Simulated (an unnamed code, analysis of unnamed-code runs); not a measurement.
# V_K under the (100) surface of KS: energy against depth, part 2 of 2

How does the energy of V_K change with depth under the (100) face of KS? Model: a cell of 48 host atoms with 1 K taken out, a symmetric slab with vacuum.

unnamed code; plane-wave PAW DFT, PBEsol and HSE06; a slab with vacuum, neutral defects.

So far. Step 2 (The clean slab): On a dense mesh the slab's energy differs by under 1 meV an atom, so the sampling is kept; the layers are compared at one sampling, where most of this error should cancel, which was not tested. Step 3 (Does the supercell reconstruct?): Atoms end at most 0.02 Å from the small cell's positions, so the small cell's structure is at least a local minimum.

## (4) The defect, layer by layer

Level of this step: plane-wave PAW DFT, PBEsol, periodic cell with vacuum; relaxation of a neutral defect in a slab; PAW set soft_1 (unnamed code).

Each layer's defect is relaxed from random displacements. Layer 1 is shown in full.

layer1_M1.relax/input.yaml

```yaml
crystal:
  lattice:
    - [0.0, 11.69228, 0.0]
    - [-8.512544, 0.0, 0.0]
    - [0.0, 0.0, 26.0]
  atoms:
    - { symbol: K, position: [0.24978878, 0.39057697, 0.36248322] }
    - { symbol: K, position: [0.25014717, 0.92767938, 0.45789611] }
    - { symbol: K, position: [0.250372, 0.9729577, 0.26682485] }
    - { symbol: K, position: [7.954e-05, 0.05645563, 0.36591843] }
    - { symbol: K, position: [0.00078038, 0.57187904, 0.27524465] }
    - { symbol: K, position: [-0.00016236, 0.59129303, 0.44285972] }
    - { symbol: K, position: [0.2503004, 0.88929312, 0.63763082] }
    - { symbol: K, position: [0.25020084, 0.42738227, 0.54244605] }
    - { symbol: K, position: [-2.228e-05, 0.55506736, 0.63410346] }
    - { symbol: K, position: [0.00025735, 0.09086164, 0.55725323] }
    - { symbol: K, position: [0.00024965, 0.07022437, 0.7248274] }
    - { symbol: S, position: [0.40900885, 0.24838455, 0.27569384] }
    - { symbol: S, position: [0.09029158, 0.24638918, 0.27516794] }
    - { symbol: S, position: [0.09160123, 0.25020906, 0.45820419] }
    - { symbol: S, position: [0.4084271, 0.24984057, 0.45833527] }
    - { symbol: S, position: [0.15951542, 0.7495695, 0.35497409] }
    - { symbol: S, position: [0.3412341, 0.74958479, 0.35461489] }
    - { symbol: S, position: [0.40853932, 0.74942888, 0.54191379] }
    - { symbol: S, position: [0.09149692, 0.74970137, 0.54190565] }
    - { symbol: S, position: [0.09093279, 0.74561943, 0.72436794] }
    - { symbol: S, position: [0.40956057, 0.74580303, 0.72493655] }
    - { symbol: S, position: [0.15957366, 0.2485065, 0.64534726] }
    - { symbol: S, position: [0.34129995, 0.24833325, 0.64539134] }
    - { symbol: K, position: [0.74973169, 0.39101307, 0.36267405] }
    - { symbol: K, position: [0.75000228, 0.92783201, 0.45792403] }
    - { symbol: K, position: [0.75042356, 0.97288894, 0.26678572] }
    - { symbol: K, position: [0.50007783, 0.05671511, 0.36581845] }
    - { symbol: K, position: [0.50091382, 0.57219404, 0.27503974] }
    - { symbol: K, position: [0.49982251, 0.59113701, 0.44279609] }
    - { symbol: K, position: [0.75007516, 0.88947274, 0.63754655] }
    - { symbol: K, position: [0.75023171, 0.47115152, 0.73355049] }
    - { symbol: K, position: [0.74985605, 0.42751238, 0.54240985] }
    - { symbol: K, position: [0.50002581, 0.55530775, 0.6343087] }
    - { symbol: K, position: [0.500119, 0.09050581, 0.5573441] }
    - { symbol: K, position: [0.50033767, 0.07037953, 0.72517889] }
    - { symbol: S, position: [0.90865809, 0.24837391, 0.27597505] }
    - { symbol: S, position: [0.59066705, 0.2468452, 0.27520433] }
    - { symbol: S, position: [0.59125386, 0.25000797, 0.4583558] }
    - { symbol: S, position: [0.90873592, 0.25003695, 0.458356] }
    - { symbol: S, position: [0.65935041, 0.74995267, 0.35504894] }
    - { symbol: S, position: [0.84107669, 0.74972862, 0.35471993] }
    - { symbol: S, position: [0.90866932, 0.74993058, 0.54183221] }
    - { symbol: S, position: [0.59134695, 0.74945794, 0.54188318] }
    - { symbol: S, position: [0.59121743, 0.74588444, 0.72452447] }
    - { symbol: S, position: [0.90927921, 0.74571689, 0.72457809] }
    - { symbol: S, position: [0.65915647, 0.24844684, 0.64534472] }
    - { symbol: S, position: [0.84088325, 0.24833799, 0.64533262] }
basis:
  ecutwfc: 420
  xc_grid: 2
hamiltonian:
  xc: pbesol
  pseudopotentials: { kind: paw, paw: { folder: soft_1 }, xc_functional: pbe }
kpoints:
  mp_grid: { grid: [2, 2, 1] }
magnetization:
  spin_polarized: true
  initial_magnetization: 1
  spin_locking: { lock_magnetization: hard }
scf:
  occupations: { method: fermi_dirac, width: 0.01 }
  max_iter: 80
output:
  forces: true
relax:
  f_tol: 0.03
  max_steps: 90
  random_displacement: { amplitude: 0.05, seed: 5853 }
```

The run is started by

```console
$ dft run input.yaml --threads 32 --pin off --max-ram 84787MiB --backend cuda --events-out ev --progress --plain --runs-dir out --max-vram 78GiB
```

Numbers of over 12 decimals in the logs are rounded to 6 here.

Log:

```text
[...]
Crystal: 47 atoms, lattice volume = 2587.807 Å³
Basis set: ecut = 420 eV, 50629 PW (Γ), exchange–correlation on 160×120×360 points (8 copies of the dense FFT grid, shifted against one another)
Bands: 223, of which v1, the nominal top of the filled ones, is band 176 counted from 1 (175 counted from 0)
[...]
k-points: 4
[...]
SCF 1 converged in 25 iterations: F = -56145.147181 eV  dr2 = 9.75e-8
[...]
relax step   1: F+E_penalty+E_count = -56145.14718083 eV  Δ(F+E_penalty+E_count) = +0.000e0 eV  max|allowed force component| = 1.059e0 eV/Å  Δτ_max = 0.0000 Å  (25 SCF iters, dr2 threshold 2.25e-5 eV, [...]
[...]
SCF 5 converged in 24 iterations: F = -56145.599352 eV  dr2 = 1.97e-8
relax step   5: F+E_penalty+E_count = -56145.59935163 eV  Δ(F+E_penalty+E_count) = -6.541e-3 eV  max|allowed force component| = 1.168e-2 eV/Å  Δτ_max = 0.0392 Å  (24 SCF iters, accepted)
SCF converged after 24 iterations
[...]
--- Relaxed structure (5 steps of the walk, 5 accepted, 0 SCFs on fresh bases) ---
[...]
```

Run time: 13 s. Hardware: 1 × NVIDIA GB200 with 32 threads of Arm Neoverse V2, shared host; peak memory 1.6 GiB.

Step by step:

| step | energy less that of the first step (eV) | largest force component (eV/Å) |
| --- | --- | --- |
| 1 | 0.0000 | 1.0589 |
| 2 | -0.3445 | 0.5173 |
| 3 | -0.4249 | 0.0823 |
| 4 | -0.4456 | 0.0709 |
| 5 | -0.4522 | 0.0117 |

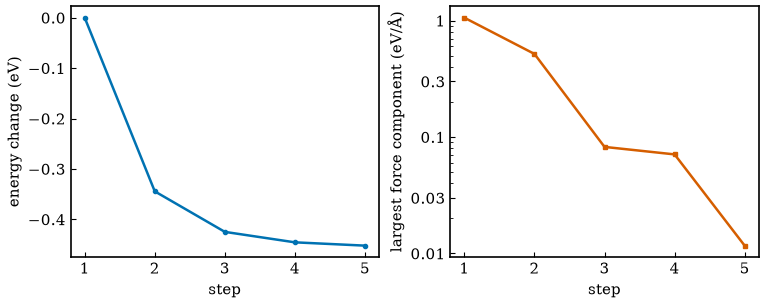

Energy and largest force along the relaxation.

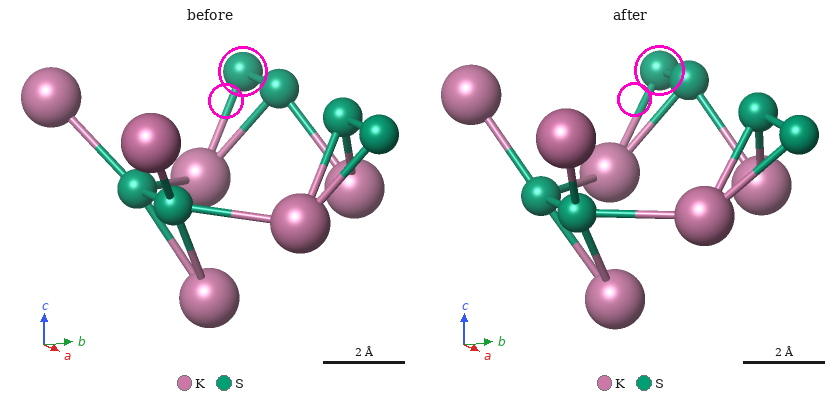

Before and after: the atoms that start within 5 Å of the centre. S45, which moves most, is ringed if it is among them. A ring with no atom in it marks the empty centre.

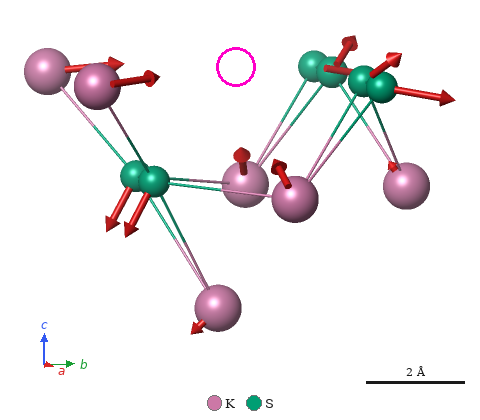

Displacements in the relaxation from the typed sites near the centre, exaggerated, the mean shift taken out; the longest in the cell stands for 0.30 Å. A ring marks the centre wherever it is empty.

The atoms that moved most (Å, from the sites as typed, ahead of the random displacement, the mean shift of all atoms taken out):

| atom | dx | dy | dz | length |
| --- | --- | --- | --- | --- |
| S45 | -0.280 | -0.097 | -0.050 | 0.301 |
| S44 | -0.279 | 0.093 | -0.049 | 0.298 |
| K35 | -0.258 | -0.146 | 0.025 | 0.298 |
| K11 | -0.259 | 0.142 | 0.034 | 0.297 |
| S22 | 0.115 | 0.000 | -0.212 | 0.241 |
| S23 | 0.111 | -0.008 | -0.213 | 0.240 |
| S20 | -0.117 | -0.163 | 0.129 | 0.239 |
| S21 | -0.117 | 0.158 | 0.113 | 0.227 |

The atoms nearest to the centre after the run:

| atom | distance (Å) |
| --- | --- |
| S21 | 3.169 |
| S20 | 3.188 |
| S23 | 3.377 |
| S22 | 3.388 |
| K33 | 3.749 |
| K9 | 3.769 |
| K35 | 4.201 |
| K11 | 4.222 |

All relaxations:

| layer | depth (Å) | moment (μB) | outcome | structures computed | largest displacement from the input (Å) | time |
| --- | --- | --- | --- | --- | --- | --- |
| 1 | 0.00 | 1 | converged | 5 | 0.30 | 13 s |
| 2 | 2.58 | 1 | converged | 9 | 0.32 | 22 s |
| 3 | 4.58 | 1 | converged | 4 | 0.25 | 11 s |

The relaxation ends 9.6 meV an atom lower than the displaced start, with a largest force component of 0.012 eV/Å.

## (5) Energies and states

Single points on the relaxed structures give the energies, all at one sampling, and show where the defect's states lie.

layer1_M1.point.pbesol/input.yaml

```yaml
crystal:
  lattice:
    - [0.0, 11.69228, 0.0]
    - [-8.512544, 0.0, 0.0]
    - [0.0, 0.0, 26.0]
  atoms:
    - { symbol: K, position: [0.2490583, 0.38475629, 0.3624751] }
    - { symbol: K, position: [0.24895716, 0.92382551, 0.45935195] }
[... 6 atom lines left out ...]
    - { symbol: K, position: [0.01212392, 0.54975893, 0.63924224] }
[... 10 atom lines left out ...]
    - { symbol: S, position: [0.07585353, 0.75908019, 0.7293968] }
    - { symbol: S, position: [0.42192624, 0.75927021, 0.72933342] }
    - { symbol: S, position: [0.15842981, 0.23470081, 0.63724838] }
    - { symbol: S, position: [0.33942419, 0.23505712, 0.63725456] }
[... 9 atom lines left out ...]
    - { symbol: K, position: [0.48588083, 0.54989734, 0.6391927] }
[... 13 atom lines left out ...]
    - { symbol: S, position: [0.83992182, 0.26022759, 0.64597331] }
basis:
  ecutwfc: 420
  xc_grid: 2
hamiltonian:
  xc: pbesol
  pseudopotentials: { kind: paw, paw: { folder: soft_1 }, xc_functional: pbe }
kpoints:
  mp_grid: { grid: [2, 2, 1] }
magnetization:
  spin_polarized: true
  initial_magnetization: 1
  spin_locking: { lock_magnetization: hard }
scf:
  occupations: { method: fermi_dirac, width: 0.01 }
  max_iter: 80
output:
  forces: true
  eigenvalues: true
  eigenstates: { localisation: true }
  populations: true
checkpoint:
  write: "../layer1_M1.point.pbesol.run"
  compress: false
  write_wavefunctions: false
  write_every: 100000
```

Log:

```text
[...]
Crystal: 47 atoms, lattice volume = 2587.807 Å³
Basis set: ecut = 420 eV, 50629 PW (Γ), exchange–correlation on 160×120×360 points (8 copies of the dense FFT grid, shifted against one another)
Bands: 223, of which v1, the nominal top of the filled ones, is band 176 counted from 1 (175 counted from 0)
[...]
k-points: 4
[...]
spin=Collinear: Resta preconditioning applied to the charge; magnetization (m = ρ↑ − ρ↓) channel mixes plain (no charge-response kernel on spin).
SCF iter   2: F=—  HF=-56149.098937 eV  |F-HF|=—  |Δ(HF+E_count)|=    8.11e0  Δρ=8.23e-3 (↑8.23e-3 ↓7.83e-3)  dr2=1.33e1  dr2_m=2.39e-2  M=1.000 μB ∫|m|=1.039 μB  β_m=0.50  ethr=3.10e-3  ⟨swp⟩=3.0  Hψ [...]
[...]
SCF iter  17: F=—  HF=-56145.599352 eV  |F-HF|=—  |Δ(HF+E_count)|=   1.31e-8  Δρ=7.26e-7 (↑1.47e-7 ↓7.26e-7)  dr2=6.29e-8  dr2_m=3.32e-9  M=1.000 μB ∫|m|=1.079 μB  β_m=0.41  ethr=4.21e-12  ⟨swp⟩=4.8   [...]
SCF iter  18: F=—  HF=-56145.599352 eV  |F-HF|=—  |Δ(HF+E_count)|=   1.28e-9  Δρ=4.72e-7 (↑1.41e-7 ↓4.72e-7)  dr2=2.68e-8  dr2_m=1.52e-9  M=1.000 μB ∫|m|=1.079 μB  β_m=0.33  ethr=4.21e-12  ⟨swp⟩=4.0   [...]
[...]
SCF 1 converged in 19 iterations: F = -56145.599352 eV  dr2 = 3.88e-10
[...]
SCF converged after 19 iterations
[...]
--- Löwdin populations: 47 sites ---
[...]
spilling = 0.008009 (of n_electrons = 351.000000)
[...]
```

It took 4.8 s on 1 × NVIDIA GB200 with 32 threads; peak memory 3 GiB.

From eigenstates.tsv, first k-point; energies on the run's zero. The participation number counts the atoms that a state is spread over, of 47; bands count from 0.

| spin | band | energy (eV) | occupation | participation | largest share on | share |
| --- | --- | --- | --- | --- | --- | --- |
| down | 169 | 0.341 | 1.00 | 5.9 | S13 | 0.21 |
| down | 170 | 0.343 | 1.00 | 4.0 | S22 | 0.35 |
| down | 171 | 0.373 | 1.00 | 5.7 | S12 | 0.21 |
| down | 172 | 0.484 | 1.00 | 5.3 | S20 | 0.23 |
| down | 173 | 0.561 | 1.00 | 6.0 | S20 | 0.22 |
| down | 174 | 0.656 | 0.72 | 5.0 | S12 | 0.22 |
| down | 175 | 0.779 | 0.00 | 4.9 | S20 | 0.24 |
| down | 176 | 1.713 | 0.00 | 6.2 | S40 | 0.20 |
| down | 177 | 1.752 | 0.00 | 13.0 | S14 | 0.11 |
| down | 178 | 2.022 | 0.00 | 6.2 | S46 | 0.22 |
| down | 179 | 2.071 | 0.00 | 11.0 | S18 | 0.12 |
| up | 170 | 0.307 | 1.00 | 6.0 | S13 | 0.20 |
| up | 171 | 0.325 | 1.00 | 4.8 | S22 | 0.31 |
| up | 172 | 0.363 | 1.00 | 5.8 | S12 | 0.21 |
| up | 173 | 0.432 | 1.00 | 6.9 | S21 | 0.20 |
| up | 174 | 0.491 | 1.00 | 7.2 | S20 | 0.19 |
| up | 175 | 0.615 | 1.00 | 5.0 | S12 | 0.22 |
| up | 176 | 1.713 | 0.00 | 6.2 | S40 | 0.20 |
| up | 177 | 1.750 | 0.00 | 13.1 | S14 | 0.11 |
| up | 178 | 2.021 | 0.00 | 6.2 | S46 | 0.22 |
| up | 179 | 2.069 | 0.00 | 11.1 | S18 | 0.12 |
| up | 180 | 2.364 | 0.00 | 10.3 | K26 | 0.15 |

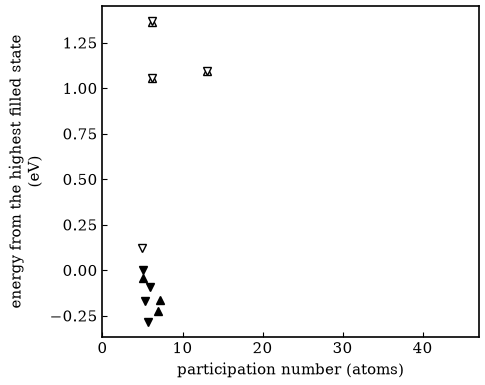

States next to the filling edge at the first k-point: energy against spread. Filled marks are occupied, open marks empty; triangles up and down are the spins.

The largest moments in the atoms' spheres: S21 0.10, S20 0.10, S45 0.10, S44 0.10, S37 0.01, S36 0.01 μB.

Against the clean slab and K (bcc):

| layer | depth (Å) | total moment (μB) | formation energy (eV) | against the deepest layer (eV) |
| --- | --- | --- | --- | --- |
| 1 | 0.00 | 1 | 1.97 | -0.46 |
| 2 | 2.58 | 1 | 2.32 | -0.10 |
| 3 | 4.58 | 1 | 2.42 | 0.00 |

## (6) The same structures under HSE06

HSE06 on the same structures tests whether the order of the layers belongs to the functional.

layer1_M1.point.hse06/input.yaml, as its differences from layer1_M1.point.pbesol/input.yaml of step 5:

```diff
@@ -23,4 +23,4 @@
 hamiltonian:
-  xc: pbesol
-  pseudopotentials: { kind: paw, paw: { folder: soft_1 }, xc_functional: pbe }
+  xc: hse06
+  pseudopotentials: { kind: paw, paw: { folder: soft_1 } }
 kpoints:
@@ -33,3 +33,3 @@
   occupations: { method: fermi_dirac, width: 0.01 }
-  max_iter: 80
+  max_iter: 100
 output:
@@ -40,3 +40,3 @@
 checkpoint:
-  write: "../layer1_M1.point.pbesol.run"
+  write: "../layer1_M1.point.hse06.run"
   compress: false
```

Log:

```text
[...]
Crystal: 47 atoms, lattice volume = 2587.807 Å³
Basis set: ecut = 420 eV, 50629 PW (Γ), exchange–correlation on 160×120×360 points (8 copies of the dense FFT grid, shifted against one another)
Bands: 223, of which v1, the nominal top of the filled ones, is band 176 counted from 1 (175 counted from 0)
[...]
k-points: 4
[...]
SCF iter   2: F=—  HF=-57059.694231 eV  |F-HF|=—  |Δ(HF+E_count)|=    1.02e1  Δρ=7.93e-3 (↑7.41e-3 ↓7.93e-3)  dr2=1.34e1  dr2_m=7.93e-2  M=1.000 μB ∫|m|=1.087 μB  β_m=0.39  ethr=1.04e-2  ⟨swp⟩=8.2  Hψ [...]
[...]
SCF iter  24: F=-57057.882714 eV  HF=-57057.882714 eV  |F-HF|=1.31e-10  |Δ(HF+E_count)|=  3.35e-10  Δρ=9.07e-8 (↑5.56e-8 ↓9.07e-8)  dr2=1.97e-10  dr2_m=1.12e-10  M=1.000 μB ∫|m|=1.089 μB  ethr=5.49e-1 [...]
SCF 1 converged in 24 iterations: F = -57057.882714 eV  dr2 = 1.97e-10
[...]
hybrid outer 1: dexx = +8.926e-2 eV, tail = 8.49e-4 eV
[...]
SCF 3 converged in 30 iterations: F = -57092.246823 eV  dr2 = 2.97e-10
[...]
SCF 4 converged in 5 iterations: F = -57092.246822 eV  dr2 = 4.03e-10
[...]
hybrid outer 3: dexx = +2.917e-9 eV, tail = 1.24e-9 eV, Δε = 5.28e-5 eV (about 1.41e-5 eV left of the loop's levels), ΔF = 1.69e-4 eV/Å (tail 1.26e-4)
[...]
--- Löwdin populations: 47 sites ---
[...]
spilling = 0.007099 (of n_electrons = 351.000000)
[...]
```

Wall time 1.7 min (1 × NVIDIA GB200 with 32 threads); peak memory 6.3 GiB; 6.4 min of CPU time.

Against the clean slab; the energies still hold the atoms taken out or put in:

| layer | depth (Å) | total moment (μB) | energy over the clean slab (eV) | against the deepest layer (eV) |
| --- | --- | --- | --- | --- |
| 1 | 0.00 | 1 | 1540.88 | -0.60 |
| 2 | 2.58 | 1 | 1541.23 | -0.26 |
| 3 | 4.58 | 1 | 1541.48 | 0.00 |

The highest layer obtained now stands −0.60 eV from the deepest, against −0.46 eV before.

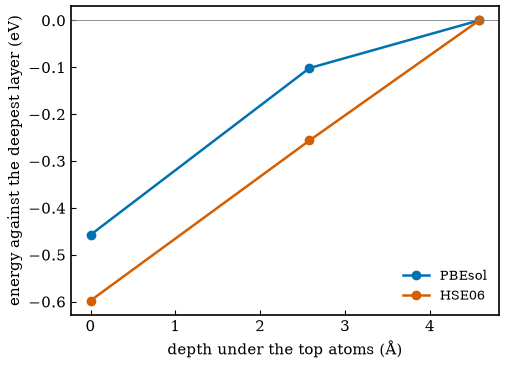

Lowest energy of the defect in each layer, against the deepest one.

## (7) What came out

```json
{
  "highest less deepest of the layers obtained (PBEsol)": "-0.46 eV",
  "layer of the lowest energy (PBEsol)": "1",
  "highest less deepest of the layers obtained (HSE06)": "-0.60 eV",
  "layer of the lowest energy (HSE06)": "1"
}
```

In words: Under PBEsol V_K is 0.46 eV lower in layer 1 than in layer 3, 4.6 Å down, so it segregates to the surface. At 600 K the Boltzmann factor between the best layer and the deepest is about 6979 a site, entropy of vibration left out. The two deepest layers differ by 0.10 eV, so it has not levelled off: the slab is too thin, or the sites are unlike. The functionals give the same layer as lowest. The clean slab's gap at this sampling is 0.94 eV. Limits: neutral states alone; one site a layer, which need not be the same crystallographic site in every layer, at most four layers; one defect on one side of the slab, 8.5 Å from its images and with no dipole correction; the deepest layer of so thin a slab is not yet bulk, and the thickness was not varied; the in-plane lattice is the database's, not relaxed here; no adsorbates, no temperature.

[Logs are printed without paths, hosts, clocks, repeated set-up lines and the standing remarks that a program may print on its own settings, such as how far it seeks lower states.]

[Hosts, paths, dates, database ids (printed as entryN), source tags and the programs' standing remarks are cut or masked in the printed files.]

[Maps of the electrostatic potential energy from the unnamed code leave out the sawtooth potential of an applied field or a dipole correction, so their vacuum need not be flat.]
